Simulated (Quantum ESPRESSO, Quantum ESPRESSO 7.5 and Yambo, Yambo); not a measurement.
# Quasiparticle gap of CF (chair-type functionalised monolayer) in Yambo

Aim: the G0W0 gap of CF (chair-type functionalised monolayer) on PBE, step by step.

Method: PBE and many-body steps on it, plane waves, in Quantum ESPRESSO 7.5 and Yambo 5.3.0.

**Experimental background.**

- Gap 3 eV: optical gap from absorption onset; lower bound for the real band gap; optical absorption spectroscopy; monolayer (highly fluorinated graphene on quartz, XeF2 at 70 C) (“Fluorographene: Two Dimensional Counterpart of Teflon”, 2010, arxiv:1006.3016).

## Step 1: Set-up

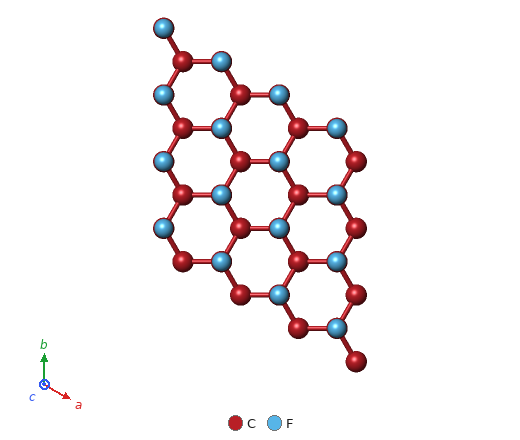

The cell as given, from above (carbon red, fluorine blue). 4×4×1 cells are drawn.

The cell holds 4 atoms: 2 C and 2 F. Its edges and angles: a = 2.607 Å, b = 2.607 Å, c = 15.000 Å, α = 90.0°, β = 90.0°, γ = 120.0°. Vacuum lies along c.

As a file:

```cif
data_structure
_symmetry_space_group_name_H-M 'P 1'
_symmetry_Int_Tables_number 1
_cell_length_a 2.6065
_cell_length_b 2.6065
_cell_length_c 15.0000
_cell_angle_alpha 90.000
_cell_angle_beta 90.000
_cell_angle_gamma 120.000
_cell_volume 88.26
loop_
_atom_site_label
_atom_site_type_symbol
_atom_site_fract_x
_atom_site_fract_y
_atom_site_fract_z
_atom_site_occupancy
C1 C 0.33333 0.66667 0.51639 1
C2 C 0.66667 0.33333 0.48361 1
F3 F 0.33333 0.66667 0.60785 1
F4 F 0.66667 0.33333 0.39215 1
```

The structure was relaxed with PBE. The runs that relaxed it are not among those shown.

## Step 2: Ground state

This step: Quantum ESPRESSO 7.5; DFT, PBE, plane waves, norm-conserving pseudopotentials.

The ground-state density comes first.

The input, pw.in:

```
&control
  calculation = 'scf'
  prefix = 'x'
  outdir = 'o'
  pseudo_dir = 'pseudo'
/
&system
  ibrav = 0
  nat = 4
  ntyp = 2
  ecutwfc = 74.0
  nbnd = 17
  force_symmorphic = .true.
/
&electrons
  conv_thr = 1e-10
  electron_maxstep = 80
  mixing_beta = 0.5
/
ATOMIC_SPECIES
  C 12.011 C.upf
  F 18.998 F.upf
CELL_PARAMETERS angstrom
  2.6065076832 0.0000000002 0.0000000000
  -1.3032538418 2.2573018687 0.0000000000
  0.0000000000 0.0000000000 15.0000000000
ATOMIC_POSITIONS crystal
  C 0.3333333333 0.6666666667 0.5163894685
  C 0.6666666667 0.3333333333 0.4836105315
  F 0.3333333333 0.6666666667 0.6078480406
  F 0.6666666667 0.3333333333 0.3921519594
K_POINTS automatic
  15 15 1 0 0 0
```

Launch:

```sh
$ OMP_NUM_THREADS=1 mpirun -n 8 pw.x -nk 8 -in pw.in > pw.out
```

Log:

```text
Program PWSCF v.7.5 starts

     This program is part of the open-source Quantum ESPRESSO suite
     for quantum simulation of materials; please cite
         "P. Giannozzi et al., J. Phys.:Condens. Matter 21 395502 (2009);
         "P. Giannozzi et al., J. Phys.:Condens. Matter 29 465901 (2017);
         "P. Giannozzi et al., J. Chem. Phys. 152 154105 (2020);
     in publications or presentations arising from this work. More details at
     Message from routine setup:
     using ibrav=0 with symmetry is DISCOURAGED, use correct ibrav instead

     G-vector sticks info

     bravais-lattice index     =            0
     lattice parameter (alat)  =       4.9256  a.u.
     unit-cell volume          =     595.5751 (a.u.)^3
     number of atoms/cell      =            4
     number of atomic types    =            2
     number of electrons       =        22.00
     number of Kohn-Sham states=           17
     kinetic-energy cutoff     =      74.0000  Ry
     charge density cutoff     =     296.0000  Ry
     scf convergence threshold =      1.0E-10
     mixing beta               =       0.5000
     number of iterations used =            8  plain     mixing
     Exchange-correlation= PBE
                           (   1   4   3   4   0   0   0)

     celldm(1)=   4.925586  celldm(2)=   0.000000  celldm(3)=   0.000000
     celldm(4)=   0.000000  celldm(5)=   0.000000  celldm(6)=   0.000000

     crystal axes: (cart. coord. in units of alat)
               a(1) = (   1.000000   0.000000   0.000000 )
               a(2) = (  -0.500000   0.866025   0.000000 )
               a(3) = (   0.000000   0.000000   5.754827 )

     reciprocal axes: (cart. coord. in units 2 pi/alat)
               b(1) = (  1.000000  0.577350 -0.000000 )
               b(2) = ( -0.000000  1.154701  0.000000 )
               b(3) = (  0.000000 -0.000000  0.173767 )
     Pseudo is Norm-conserving + core correction, Zval =  4.0
     Generated using ONCVPSP code by D. R. Hamann
     Using radial grid of 1248 points,  4 beta functions with:
     Pseudo is Norm-conserving + core correction, Zval =  7.0
     Generated using ONCVPSP code by D. R. Hamann
     Using radial grid of  832 points,  5 beta functions with:
     C                 4.00    12.01100     C ( 1.00)
     F                 7.00    18.99800     F ( 1.00)

     12 Sym. Ops., with inversion, found

   Cartesian axes

     site n.     atom                  positions (alat units)
         1        C      tau(   1) = (  -0.0000000   0.5773503   2.9717319  )
         2        C      tau(   2) = (   0.5000000   0.2886751   2.7830948  )
         3        F      tau(   3) = (  -0.0000000   0.5773503   3.4980601  )
         4        F      tau(   4) = (   0.5000000   0.2886751   2.2567666  )

     number of k points=    27
                       cart. coord. in units 2pi/alat
        k(    1) = (   0.0000000   0.0000000   0.0000000), wk =   0.0088889
        k(    2) = (  -0.0000000   0.0769800   0.0000000), wk =   0.0533333
        k(    3) = (  -0.0000000   0.1539601   0.0000000), wk =   0.0533333
        k(    4) = (  -0.0000000   0.2309401   0.0000000), wk =   0.0533333
        k(    5) = (  -0.0000000   0.3079201   0.0000000), wk =   0.0533333
        k(    6) = (  -0.0000000   0.3849002   0.0000000), wk =   0.0533333
        k(    7) = (  -0.0000000   0.4618802   0.0000000), wk =   0.0533333
        k(    8) = (  -0.0000000   0.5388603   0.0000000), wk =   0.0533333
        k(    9) = (   0.0666667   0.1154701   0.0000000), wk =   0.0533333
        k(   10) = (   0.0666667   0.1924501   0.0000000), wk =   0.1066667
     [... 15 further rows ...]
        k(   26) = (   0.2666667   0.5388603   0.0000000), wk =   0.1066667
        k(   27) = (   0.3333333   0.5773503   0.0000000), wk =   0.0177778

     Dense  grid:    51425 G-vectors     FFT dimensions: (  27,  27, 160)

     Initial potential from superposition of free atoms

     starting charge      21.9999, renormalised to      22.0000
     Starting wfcs are   16 randomized atomic wfcs +    1 random wfcs

     per-process dynamical memory:    40.3 Mb

     Self-consistent Calculation

     iteration #  1     ecut=    74.00 Ry     beta= 0.50

     Threshold (ethr) on eigenvalues was too large:
     Diagonalizing with lowered threshold

     total energy              =    -122.58801253 Ry
     estimated scf accuracy    <       0.19185971 Ry

     iteration #  2     ecut=    74.00 Ry     beta= 0.50

     total energy              =    -122.60274213 Ry
     estimated scf accuracy    <       0.03626710 Ry

     iteration #  3     ecut=    74.00 Ry     beta= 0.50

     total energy              =    -122.60733810 Ry
     estimated scf accuracy    <       0.00749577 Ry

     iteration #  4     ecut=    74.00 Ry     beta= 0.50

     total energy              =    -122.60807808 Ry
     estimated scf accuracy    <       0.00021747 Ry

     iteration #  5     ecut=    74.00 Ry     beta= 0.50

     total energy              =    -122.60809884 Ry
     estimated scf accuracy    <       0.00001798 Ry

     iteration #  6     ecut=    74.00 Ry     beta= 0.50

     total energy              =    -122.60810178 Ry
     estimated scf accuracy    <       0.00000035 Ry

     iteration #  7     ecut=    74.00 Ry     beta= 0.50

     total energy              =    -122.60810188 Ry
     estimated scf accuracy    <       0.00000002 Ry

     iteration #  8     ecut=    74.00 Ry     beta= 0.50

     total energy              =    -122.60810188 Ry
     estimated scf accuracy    <          9.9E-10 Ry

     iteration #  9     ecut=    74.00 Ry     beta= 0.50

     End of self-consistent calculation

          k = 0.0000 0.0000 0.0000 (  6437 PWs)   bands (ev):

   -28.4357 -27.9356 -19.1549 -11.9588  -9.0006  -7.1582  -7.1582  -5.9923
    -5.9923  -2.8997  -2.8997   0.2999   4.4289   4.4853   4.4853   4.8910
     5.9591

          k =-0.0000 0.0770 0.0000 (  6425 PWs)   bands (ev):

   -28.3970 -27.9079 -19.0870 -11.9233  -9.0329  -7.4565  -7.2544  -6.0690
    -6.0080  -3.2047  -3.0074   0.5474   4.4744   4.6107   4.7810   5.0439
     6.0855

          k =-0.0000 0.1540 0.0000 (  6413 PWs)   bands (ev):

   -28.2855 -27.8290 -18.8836 -11.8250  -9.1456  -8.2350  -7.5166  -6.2846
    -6.0567  -3.9089  -3.2689   1.0765   4.5712   4.9672   5.5112   5.5703
     6.4544

          k =-0.0000 0.2309 0.0000 (  6410 PWs)   bands (ev):

     [... further k-points ...]

     highest occupied, lowest unoccupied level (ev):    -2.8997    0.2999

!    total energy              =    -122.60810188 Ry
     estimated scf accuracy    <          6.3E-11 Ry

     The total energy is the sum of the following terms:
     one-electron contribution =    -678.50824104 Ry
     hartree contribution      =     346.12309947 Ry
     xc contribution           =     -30.58130378 Ry
     ewald contribution        =     240.35834346 Ry

     convergence has been achieved in   9 iterations

     XML data file, charge density, pseudopotentials, collected wavefunctions

=------------------------------------------------------------------------------=
   JOB DONE.
=------------------------------------------------------------------------------=
```

Run time: 6.7 s. Hardware: 8 MPI ranks of Arm Neoverse V2, shared host; peak memory 0.59 GiB.

This step gave:

```
total energy               : -1668.1682 eV
gap                        : 3.200 eV
k of the valence top       : 0, 0, 0
k of the conduction bottom : 0, 0, 0
least direct gap           : 3.200 eV
```

The gap is direct, at Γ.

## Step 3: Bands along the symmetry lines

Levels along a band path, at the cheap level, show where the edges lie and whether the meshes to come will hold them.

The input, pw.in:

```
&control
  calculation = 'bands'
  prefix = 'x'
  outdir = 'o'
  pseudo_dir = 'pseudo'
/
&system
  ibrav = 0
  nat = 4
  ntyp = 2
  ecutwfc = 74.0
  nbnd = 17
  force_symmorphic = .true.
/
&electrons
  conv_thr = 1e-9
  electron_maxstep = 80
  diago_full_acc = .true.
  diago_thr_init = 5e-6
/
ATOMIC_SPECIES
  C 12.011 C.upf
  F 18.998 F.upf
CELL_PARAMETERS angstrom
  2.6065076832 0.0000000002 0.0000000000
  -1.3032538418 2.2573018687 0.0000000000
  0.0000000000 0.0000000000 15.0000000000
ATOMIC_POSITIONS crystal
  C 0.3333333333 0.6666666667 0.5163894685
  C 0.6666666667 0.3333333333 0.4836105315
  F 0.3333333333 0.6666666667 0.6078480406
  F 0.6666666667 0.3333333333 0.3921519594
K_POINTS crystal
  25
  0.00000000 0.00000000 0.00000000 1
  0.06250000 0.00000000 0.00000000 1
  0.12500000 0.00000000 0.00000000 1
  0.18750000 0.00000000 0.00000000 1
  0.25000000 0.00000000 0.00000000 1
  0.31250000 0.00000000 0.00000000 1
  0.37500000 0.00000000 0.00000000 1
  0.43750000 0.00000000 0.00000000 1
  0.50000000 0.00000000 0.00000000 1
  0.47916667 0.04166667 0.00000000 1
  0.45833333 0.08333333 0.00000000 1
  0.43750000 0.12500000 0.00000000 1
  0.41666666 0.16666666 0.00000000 1
  0.39583333 0.20833333 0.00000000 1
  0.37500000 0.25000000 0.00000000 1
  0.35416666 0.29166666 0.00000000 1
  0.33333333 0.33333333 0.00000000 1
  0.29166666 0.29166666 0.00000000 1
  0.25000000 0.25000000 0.00000000 1
  0.20833333 0.20833333 0.00000000 1
  0.16666666 0.16666666 0.00000000 1
  0.12500000 0.12500000 0.00000000 1
  0.08333333 0.08333333 0.00000000 1
  0.04166667 0.04166667 0.00000000 1
  0.00000000 0.00000000 0.00000000 1
```

Log:

```text
[banner, memory and clock lines left out]
Program PWSCF v.7.5 starts

     Atomic positions and unit cell read from directory:
     o/x.save/

     Message from routine setup:
     using ibrav=0 with symmetry is DISCOURAGED, use correct ibrav instead

     G-vector sticks info

     bravais-lattice index     =            0
     lattice parameter (alat)  =       4.9256  a.u.
     unit-cell volume          =     595.5751 (a.u.)^3
     number of atoms/cell      =            4
     number of atomic types    =            2
     number of electrons       =        22.00
     number of Kohn-Sham states=           17
     kinetic-energy cutoff     =      74.0000  Ry
     charge density cutoff     =     296.0000  Ry
     Exchange-correlation= PBE
                           (   1   4   3   4   0   0   0)

     celldm(1)=   4.925586  celldm(2)=   0.000000  celldm(3)=   0.000000
     celldm(4)=   0.000000  celldm(5)=   0.000000  celldm(6)=   0.000000

     crystal axes: (cart. coord. in units of alat)
               a(1) = (   1.000000   0.000000   0.000000 )
               a(2) = (  -0.500000   0.866025   0.000000 )
               a(3) = (   0.000000   0.000000   5.754827 )

     reciprocal axes: (cart. coord. in units 2 pi/alat)
               b(1) = (  1.000000  0.577350 -0.000000 )
               b(2) = ( -0.000000  1.154701  0.000000 )
               b(3) = (  0.000000 -0.000000  0.173767 )
     Pseudo is Norm-conserving + core correction, Zval =  4.0
     Generated using ONCVPSP code by D. R. Hamann
     Using radial grid of 1248 points,  4 beta functions with:
     Pseudo is Norm-conserving + core correction, Zval =  7.0
     Generated using ONCVPSP code by D. R. Hamann
     Using radial grid of  832 points,  5 beta functions with:
     C                 4.00    12.01100     C ( 1.00)
     F                 7.00    18.99800     F ( 1.00)

     12 Sym. Ops., with inversion, found

   Cartesian axes

     site n.     atom                  positions (alat units)
         1        C      tau(   1) = (  -0.0000000   0.5773503   2.9717319  )
         2        C      tau(   2) = (   0.5000000   0.2886751   2.7830948  )
         3        F      tau(   3) = (  -0.0000000   0.5773503   3.4980601  )
         4        F      tau(   4) = (   0.5000000   0.2886751   2.2567666  )

     number of k points=    25
                       cart. coord. in units 2pi/alat
        k(    1) = (   0.0000000   0.0000000   0.0000000), wk =   0.0800000
        k(    2) = (   0.0625000   0.0360844   0.0000000), wk =   0.0800000
        k(    3) = (   0.1250000   0.0721688   0.0000000), wk =   0.0800000
[...]
[... 13 further rows ...]
        k(   24) = (   0.0416667   0.0721688   0.0000000), wk =   0.0800000
        k(   25) = (   0.0000000   0.0000000   0.0000000), wk =   0.0800000

     Dense  grid:    51425 G-vectors     FFT dimensions: (  27,  27, 160)

     The potential is recalculated from file :
     o/x.save/charge-density

     Starting wfcs are   16 randomized atomic wfcs +    1 random wfcs

     Band Structure Calculation

     End of band structure calculation

          k = 0.0000 0.0000 0.0000 (  6437 PWs)   bands (ev):

   -28.4358 -27.9357 -19.1549 -11.9588  -9.0007  -7.1582  -7.1582  -5.9924
    -5.9924  -2.8997  -2.8997   0.2999   4.4288   4.4853   4.4853   4.8910
     5.9591

          k = 0.0625 0.0361 0.0000 (  6421 PWs)   bands (ev):

   -28.4017 -27.9113 -19.0952 -11.9276  -9.0289  -7.4215  -7.2431  -6.0598
[...]
6.0703

          k = 0.1250 0.0722 0.0000 (  6409 PWs)   bands (ev):

[...]
6.3959

[...]
k = 0.0417 0.0722 0.0000 (  6429 PWs)   bands (ev):

[...]
6.1071

          k = 0.0000 0.0000 0.0000 (  6437 PWs)   bands (ev):

   -28.4358 -27.9357 -19.1549 -11.9588  -9.0007  -7.1582  -7.1582  -5.9924
    -5.9924  -2.8997  -2.8997   0.2999   4.4288   4.4853   4.4853   4.8910
     5.9591

     XML data file, pseudopotentials, collected wavefunctions
```

Wall time 2.5 s (8 MPI ranks); peak memory 0.47 GiB; 19 s of CPU time.

Numbers from this step:

```yaml
gap: 3.200 eV
k_of_the_valence_top: 0, 0, 0
k_of_the_conduction_bottom: 0, 0, 0
least_direct_gap: 3.200 eV
```

The gap is 3.200 eV, as in the run before at this level.

The electronic bands at the labelled points (eV, zero at the top of the highest filled band):

```
point  band 8  band 9  band 10  band 11  band 12  band 13  band 14  band 15
    Γ   -3.09   -3.09     0.00     0.00     3.20     7.33     7.38     7.38
    M   -4.58   -4.03    -3.55    -1.41     5.46     8.73     8.98    12.68
    K   -4.99   -3.63    -3.63    -2.95     8.92     8.92    11.01    12.42
    Γ   -3.09   -3.09     0.00     0.00     3.20     7.33     7.38     7.38
```

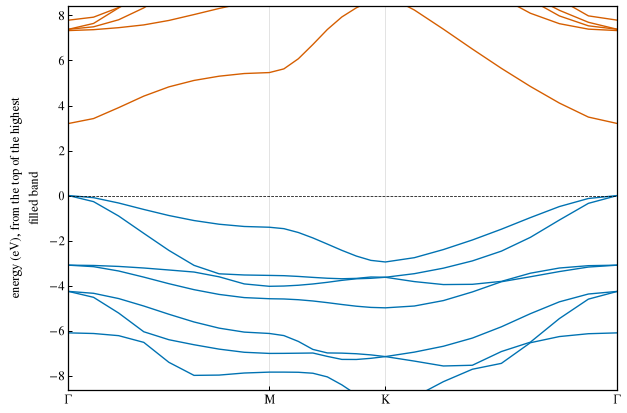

Electronic bands along the path; lines of filled and empty bands in two colours.

## Step 4: Empty states on the mesh, 12×12×1 mesh, 242 bands

The sums over transitions need many empty states on a uniform mesh; this step solves for them.

The input, pw.in:

```
&control
  calculation = 'nscf'
  prefix = 'x'
  outdir = 'o'
  pseudo_dir = 'pseudo'
/
&system
  ibrav = 0
  nat = 4
  ntyp = 2
  ecutwfc = 74.0
  nbnd = 242
  force_symmorphic = .true.
/
&electrons
  conv_thr = 1e-9
  electron_maxstep = 80
  diago_full_acc = .true.
  diago_thr_init = 5e-6
/
ATOMIC_SPECIES
  C 12.011 C.upf
  F 18.998 F.upf
CELL_PARAMETERS angstrom
  2.6065076832 0.0000000002 0.0000000000
  -1.3032538418 2.2573018687 0.0000000000
  0.0000000000 0.0000000000 15.0000000000
ATOMIC_POSITIONS crystal
  C 0.3333333333 0.6666666667 0.5163894685
  C 0.6666666667 0.3333333333 0.4836105315
  F 0.3333333333 0.6666666667 0.6078480406
  F 0.6666666667 0.3333333333 0.3921519594
K_POINTS automatic
  12 12 1 0 0 0
```

Launch:

```sh
$ OMP_NUM_THREADS=1 mpirun -n 8 pw.x -nk 4 -in pw.in > pw.out
```

Log:

```text
[banner, memory and clock lines left out]
Program PWSCF v.7.5 starts

     Atomic positions and unit cell read from directory:
     o/x.save/

     Message from routine setup:
     using ibrav=0 with symmetry is DISCOURAGED, use correct ibrav instead

     bravais-lattice index     =            0
     lattice parameter (alat)  =       4.9256  a.u.
     unit-cell volume          =     595.5751 (a.u.)^3
     number of atoms/cell      =            4
     number of atomic types    =            2
     number of electrons       =        22.00
     number of Kohn-Sham states=          242
     kinetic-energy cutoff     =      74.0000  Ry
     charge density cutoff     =     296.0000  Ry
     Exchange-correlation= PBE
                           (   1   4   3   4   0   0   0)

     celldm(1)=   4.925586  celldm(2)=   0.000000  celldm(3)=   0.000000
     celldm(4)=   0.000000  celldm(5)=   0.000000  celldm(6)=   0.000000

     crystal axes: (cart. coord. in units of alat)
               a(1) = (   1.000000   0.000000   0.000000 )
               a(2) = (  -0.500000   0.866025   0.000000 )
               a(3) = (   0.000000   0.000000   5.754827 )

     reciprocal axes: (cart. coord. in units 2 pi/alat)
               b(1) = (  1.000000  0.577350 -0.000000 )
               b(2) = ( -0.000000  1.154701  0.000000 )
               b(3) = (  0.000000 -0.000000  0.173767 )
     Pseudo is Norm-conserving + core correction, Zval =  4.0
     Generated using ONCVPSP code by D. R. Hamann
     Using radial grid of 1248 points,  4 beta functions with:
     Pseudo is Norm-conserving + core correction, Zval =  7.0
     Generated using ONCVPSP code by D. R. Hamann
     Using radial grid of  832 points,  5 beta functions with:
     C                 4.00    12.01100     C ( 1.00)
     F                 7.00    18.99800     F ( 1.00)

     12 Sym. Ops., with inversion, found

   Cartesian axes

     site n.     atom                  positions (alat units)
         1        C      tau(   1) = (  -0.0000000   0.5773503   2.9717319  )
         2        C      tau(   2) = (   0.5000000   0.2886751   2.7830948  )
         3        F      tau(   3) = (  -0.0000000   0.5773503   3.4980601  )
         4        F      tau(   4) = (   0.5000000   0.2886751   2.2567666  )

     number of k points=    19
                       cart. coord. in units 2pi/alat
        k(    1) = (   0.0000000   0.0000000   0.0000000), wk =   0.0138889
        k(    2) = (  -0.0000000   0.0962250   0.0000000), wk =   0.0833333
        k(    3) = (  -0.0000000   0.1924501   0.0000000), wk =   0.0833333
[...]
[... 7 further rows ...]
        k(   18) = (   0.2500000   0.5292377   0.0000000), wk =   0.1666667
        k(   19) = (   0.3333333   0.5773503   0.0000000), wk =   0.0277778

     Dense  grid:    51425 G-vectors     FFT dimensions: (  27,  27, 160)

     The potential is recalculated from file :
     o/x.save/charge-density

     Starting wfcs are   16 randomized atomic wfcs +  226 random wfcs

     Band Structure Calculation

     End of band structure calculation

          k = 0.0000 0.0000 0.0000 (  6437 PWs)   bands (ev):

   -28.4358 -27.9357 -19.1549 -11.9588  -9.0007  -7.1582  -7.1582  -5.9924
    -5.9924  -2.8997  -2.8997   0.2999   4.4288   4.4853   4.4853   4.8910
     5.9591   7.5618   8.7863   9.4532  11.1366  11.8383  12.2503  14.7641
[...]
[... 19 further rows ...]
[...]
108.1839 108.2290

          k =-0.0000 0.0962 0.0000 (  6419 PWs)   bands (ev):

[...]
[... 19 further rows ...]
[...]
108.9211 109.1191

          k =-0.0000 0.1925 0.0000 (  6400 PWs)   bands (ev):

[...]
42.2683  43.0194  43.6043  43.9758  44.3399  44.5329  45.1608  45.2702
     [... 19 further rows ...]
   106.2380 107.1472 107.4800 107.5715 108.3913 108.4425 108.6423 108.9297
   109.2971 109.4931

          k =-0.0000 0.2887 0.0000 (  6392 PWs)   bands (ev):

     [... further k-points ...]

     highest occupied, lowest unoccupied level (ev):    -2.8997    0.2999

     XML data file, pseudopotentials, collected wavefunctions
```

The job ended after 41 s (8 MPI ranks; peak memory 0.95 GiB; 5.5 min of CPU time).

Numbers from this step:

| Property | Result |
| --- | --- |
| gap | 3.200 eV |
| k of the valence top | 0, 0, 0 |
| k of the conduction bottom | 0, 0, 0 |
| least direct gap | 3.200 eV |
| k points computed | 19 |
| lowest point of the top converged band, above the valence top | 109.0670 eV |

On this mesh the gap is 3.200 eV.

(Part 1 of 2 ends here.)

[Paths, hosts, dates, memory and timing lines, banners, echoed tables and standing remarks are left out of the program output.]

[Logs are printed without paths, hosts, clocks, repeated set-up lines and the standing remarks that a program may print on its own settings, such as how far it seeks lower states.]

[Runs of the session that timed out or met a known fault of the program may be left out.]

[Hosts, paths, dates, database ids (printed as entryN), source tags and the programs' standing remarks are cut or masked in the printed files.]
